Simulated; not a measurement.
Run report: GaCo, single-point calculation (part 1 of 2)

System: GaCo (2 atoms in the cell).
Method: DFT PBE, scalar-relativistic, plane waves, PAW, spin-polarised.

The structure derives from an entry of the Crystallography Open Database. It belongs to a series of runs on one base structure; here: strain -0.025 along x and y, +0.050 along z, atoms carried along. Figures and captions count atoms from 1; the log counts them from 0 in places.

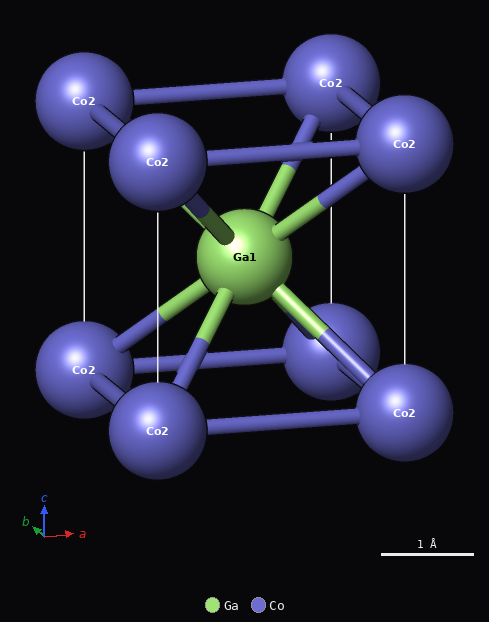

Fig. 1: The structure as given in the input (ball-and-stick view of the cell of the calculation, seen at an oblique angle; atoms are numbered from 1 in the order of the input). An atom can appear more than once, as a periodic image.

Input
```yaml
crystal:
  lattice:
    - [2.8110225, 0.0, 0.0]
    - [0.0, 2.8110225, 0.0]
    - [0.0, 0.0, 3.027255]
  atoms:
    - { symbol: Ga, position: [0.5, 0.5, 0.5] }
    - { symbol: Co, position: [0.0, 0.0, 0.0], spin: 0.32 }
basis:
  ecutwfc: 420
kpoints:
  mp_grid: { grid: [16, 16, 16] }
hamiltonian:
  xc: pbe
scf:
  occupations: { method: gaussian, width: 0.15 }
output:
  forces: true
  stress: true
  eigenvalues: true
  populations: true
  write_density: true
  write_potential: true
  elf: true
  volumetric_format: npy
magnetization:
  spin_polarized: true
```

Machine: 1 thread of Oxide Virtual Turin-like (Zen 5), 32 GiB of memory available, shared host.

Launch command:
```bash
dft run input.yaml --threads 1 --pin off --max-ram 2560MiB --backend cpu --events-out ev --progress --plain --runs-dir out
```

The program's output
```
Engine: dft, x86_64-unknown-linux-gnu
Pseudopotentials: kind: paw
Pseudopotential: Ga, paw, valence charge 13, recommended cutoff 420 eV (normal), Ga.paw
Pseudopotential: Co, paw, valence charge 17, recommended cutoff 420 eV (normal), Co.paw
Functional definition: PBE
  parameter kappa = 0.804
  parameter beta = 0.06672455060314922
  exchange = pbe_x(kappa = kappa, mu = beta*pi^2/3)
  correlation = pbe_c(beta = beta)
Crystal: 2 atoms, lattice volume = 23.921 Å³
Basis set: ecut = 420 eV, 471 PW (Γ), exchange–correlation on 40×40×48 points (8 copies of the dense FFT grid, shifted against one another)
Bands: 20, of which v1, the nominal top of the filled ones, is band 15 counted from 1 (14 counted from 0)
Symmetry: 16 space group operations
Space group: P4/mmm (ITA 123), of the structure as read, at distance tolerance 2.9e-5 Å
Magnetic group: BNS 123.339 (UNI 999), of the structure as read, at distance tolerance 2.9e-5 Å
k-points: 405 of 4096
Non-local potential: Ga, projectors of the file, l = 0: 2, l = 1: 2, l = 2: 3, l = 3: 1
Non-local potential: Co, projectors of the file, l = 0: 3, l = 1: 2, l = 2: 3, l = 3: 1
PAW form: soft (Blöchl's): semilocal exchange-correlation on the pseudo side does not see the compensation charge
PAW one-centre angular grid: Ga, 590 points (default); XC on 64 Gauss nodes
PAW one-centre angular grid: Co, 590 points (default); XC on 64 Gauss nodes
Initial density: superposition of atomic densities (chi_scale 0.1, normalization cell)
Starting moments: Σ|m| = 0.32 μB on 1 of 2 sites
Initial wavefunctions: pseudopotential atomic-orbital guess
Functional: x = pbe(κ = 0.804, μ = 0.2195149727645171), c = pbe(β = 0.06672455060314922)
iter 1 solved again at ethr=1.92e-3 eV; its pass at ethr=3.10e-3 eV (dr2=5.77e-1 eV) is discarded
SCF iter   1: F=—  HF=-8908.132719 eV  |F-HF|=—  |Δ(HF+E_count)|=         —  Δρ=4.25e-2 (↑4.25e-2 ↓2.68e-2)  dr2=5.77e-1  dr2_m=5.36e-2  M=0.124 μB ∫|m|=0.160 μB  β_m=0.30  ethr=1.92e-3  ⟨swp⟩=1.0  Hψ=87308  notcnv=0
Mixer restart at iter 1: flushing history
preconditioner: auto → none  [metal: Δε(μ)=0.002 eV  Ē_g=14.085 eV  σ=0.150 eV  W_gap=0.01  n_scr=6 (ndim 8)  ℏωp=35.6 eV  f_vac=0.000  D(μ)=1.11/eV (n_scr^D=6)  sad-step TF]
SCF iter   2: F=—  HF=-8908.363461 eV  |F-HF|=—  |Δ(HF+E_count)|=   2.31e-1  Δρ=2.61e-2 (↑1.77e-2 ↓2.61e-2)  dr2=3.91e-1  dr2_m=2.38e-2  M=0.129 μB ∫|m|=0.165 μB  β_m=0.38  ethr=1.92e-3  ⟨swp⟩=2.2  Hψ=21903  notcnv=0
SCF iter   3: F=—  HF=-8909.053322 eV  |F-HF|=—  |Δ(HF+E_count)|=   6.90e-1  Δρ=1.33e-2 (↑1.32e-2 ↓1.33e-2)  dr2=6.73e-2  dr2_m=9.59e-3  M=0.131 μB ∫|m|=0.168 μB  β_m=0.51  ethr=1.30e-3  ⟨swp⟩=2.4  Hψ=26886  notcnv=0  defer=86
SCF iter   4: F=—  HF=-8909.539376 eV  |F-HF|=—  |Δ(HF+E_count)|=   4.86e-1  Δρ=1.50e-2 (↑8.77e-3 ↓1.50e-2)  dr2=1.17e-1  dr2_m=2.34e-3  M=0.118 μB ∫|m|=0.153 μB  β_m=0.51  ethr=2.24e-4  ⟨swp⟩=2.0  Hψ=33663  notcnv=0  defer=297
SCF iter   5: F=—  HF=-8909.650393 eV  |F-HF|=—  |Δ(HF+E_count)|=   1.11e-1  Δρ=6.68e-3 (↑3.46e-3 ↓6.68e-3)  dr2=1.99e-2  dr2_m=6.73e-4  M=0.114 μB ∫|m|=0.148 μB  β_m=0.75  ethr=2.24e-4  ⟨swp⟩=2.2  Hψ=25823  notcnv=0  defer=334
SCF iter   6: F=—  HF=-8909.678972 eV  |F-HF|=—  |Δ(HF+E_count)|=   2.86e-2  Δρ=1.87e-3 (↑1.65e-3 ↓1.87e-3)  dr2=5.61e-5  dr2_m=6.49e-4  M=0.097 μB ∫|m|=0.126 μB  β_m=0.88  ethr=6.64e-5  ⟨swp⟩=2.1  Hψ=28027  notcnv=0  defer=359
SCF iter   7: F=—  HF=-8909.679268 eV  |F-HF|=—  |Δ(HF+E_count)|=   2.96e-4  Δρ=2.07e-3 (↑2.07e-3 ↓7.66e-4)  dr2=3.09e-4  dr2_m=4.03e-4  M=0.088 μB ∫|m|=0.114 μB  β_m=0.94  ethr=1.87e-7  ⟨swp⟩=2.1  Hψ=29992  notcnv=0  defer=365
SCF iter   8: F=—  HF=-8909.678943 eV  |F-HF|=—  |Δ(HF+E_count)|=   3.25e-4  Δρ=1.53e-3 (↑1.53e-3 ↓5.50e-4)  dr2=8.40e-4  dr2_m=8.41e-5  M=0.062 μB ∫|m|=0.081 μB  β_m=0.97  ethr=1.87e-7  ⟨swp⟩=2.2  Hψ=28783  notcnv=0  defer=367
SCF iter   9: F=—  HF=-8909.679307 eV  |F-HF|=—  |Δ(HF+E_count)|=   3.63e-4  Δρ=7.10e-4 (↑7.10e-4 ↓1.67e-4)  dr2=1.22e-4  dr2_m=1.99e-5  M=0.049 μB ∫|m|=0.062 μB  β_m=0.98  ethr=1.87e-7  ⟨swp⟩=2.1  Hψ=28596  notcnv=0  defer=360
SCF iter  10: F=—  HF=-8909.679345 eV  |F-HF|=—  |Δ(HF+E_count)|=   3.87e-5  Δρ=3.35e-4 (↑3.35e-4 ↓5.10e-5)  dr2=1.82e-5  dr2_m=6.41e-6  M=0.033 μB ∫|m|=0.042 μB  β_m=0.95  ethr=1.87e-7  ⟨swp⟩=2.0  Hψ=27325  notcnv=0  defer=354
SCF iter  11: F=—  HF=-8909.679351 eV  |F-HF|=—  |Δ(HF+E_count)|=   5.27e-6  Δρ=1.75e-4 (↑1.75e-4 ↓9.24e-5)  dr2=1.08e-6  dr2_m=3.89e-6  M=0.025 μB ∫|m|=0.031 μB  β_m=0.97  ethr=6.08e-8  ⟨swp⟩=2.0  Hψ=26311  notcnv=0  defer=350
SCF iter  12: F=—  HF=-8909.679355 eV  |F-HF|=—  |Δ(HF+E_count)|=   4.12e-6  Δρ=1.24e-4 (↑1.24e-4 ↓4.10e-5)  dr2=4.29e-6  dr2_m=4.40e-7  M=0.012 μB ∫|m|=0.015 μB  β_m=0.78  ethr=3.60e-9  ⟨swp⟩=3.0  Hψ=31225  notcnv=0  defer=350
SCF iter  13: F=—  HF=-8909.679356 eV  |F-HF|=—  |Δ(HF+E_count)|=   1.37e-6  Δρ=1.99e-5 (↑1.99e-5 ↓1.99e-5)  dr2=6.50e-8  dr2_m=2.43e-8  M=-0.001 μB ∫|m|=0.002 μB  β_m=0.94  ethr=3.60e-9  ⟨swp⟩=2.9  Hψ=30946  notcnv=0  defer=348
SCF iter  14: F=—  HF=-8909.679355 eV  |F-HF|=—  |Δ(HF+E_count)|=   1.01e-6  Δρ=6.43e-5 (↑4.45e-5 ↓6.43e-5)  dr2=6.23e-8  dr2_m=6.45e-7  M=-0.012 μB ∫|m|=0.015 μB  β_m=0.94  ethr=2.17e-10  ⟨swp⟩=3.2  Hψ=40002  notcnv=0  defer=347
SCF iter  15: F=—  HF=-8909.679356 eV  |F-HF|=—  |Δ(HF+E_count)|=   1.06e-6  Δρ=1.33e-5 (↑1.33e-5 ↓1.14e-5)  dr2=4.28e-9  dr2_m=3.07e-8  M=-0.003 μB ∫|m|=0.004 μB  β_m=0.73  ethr=2.08e-10  ⟨swp⟩=3.1  Hψ=39306  notcnv=0  defer=348
SCF iter  16: F=—  HF=-8909.679356 eV  |F-HF|=—  |Δ(HF+E_count)|=   7.35e-8  Δρ=4.61e-6 (↑4.61e-6 ↓1.67e-6)  dr2=6.09e-9  dr2_m=6.00e-10  M=-0.000 μB ∫|m|=0.000 μB  β_m=0.63  ethr=1.43e-11  ⟨swp⟩=3.3  Hψ=40086  notcnv=0  defer=347
SCF iter  17: F=—  HF=-8909.679356 eV  |F-HF|=—  |Δ(HF+E_count)|=  1.18e-10  Δρ=1.81e-6 (↑1.81e-6 ↓1.10e-6)  dr2=1.98e-10  dr2_m=3.41e-10  M=-0.000 μB ∫|m|=0.000 μB  β_m=0.81  ethr=1.43e-11  ⟨swp⟩=2.0  Hψ=25111  notcnv=0  defer=347
SCF iter  18: F=—  HF=-8909.679356 eV  |F-HF|=—  |Δ(HF+E_count)|=  6.24e-10  Δρ=2.78e-7 (↑2.78e-7 ↓2.12e-7)  dr2=2.71e-11  dr2_m=4.76e-12  M=0.000 μB ∫|m|=0.000 μB  β_m=0.91  ethr=1.00e-12  ⟨swp⟩=3.0  Hψ=38076  notcnv=0  defer=347
SCF iter  19: F=-8909.679356 eV  HF=-8909.679356 eV  |F-HF|=3.64e-12  |Δ(HF+E_count)|=  1.82e-11  Δρ=1.53e-7 (↑1.02e-7 ↓1.53e-7)  dr2=8.20e-12  dr2_m=1.29e-12  M=0.000 μB ∫|m|=0.000 μB  ethr=1.00e-12  ⟨swp⟩=6.0  Hψ=78913  notcnv=0
SCF 1 converged in 19 iterations: F = -8909.679356 eV  dr2 = 8.20e-12
  greatest PAW one-centre occupation: 1.001 electrons in one spin orbital (limit 2), on the Co atom at site 1 (counted from 0), in its partial waves of l = 1
Starting moments: Σ|m| = 3 μB on 1 of 2 sites
```

Time and hardware: the PBE single point behind this (2 atoms in its input) took 78 s on one thread of virtual AMD Turin (Zen 5). The machine was shared with other jobs. The program was a development build.
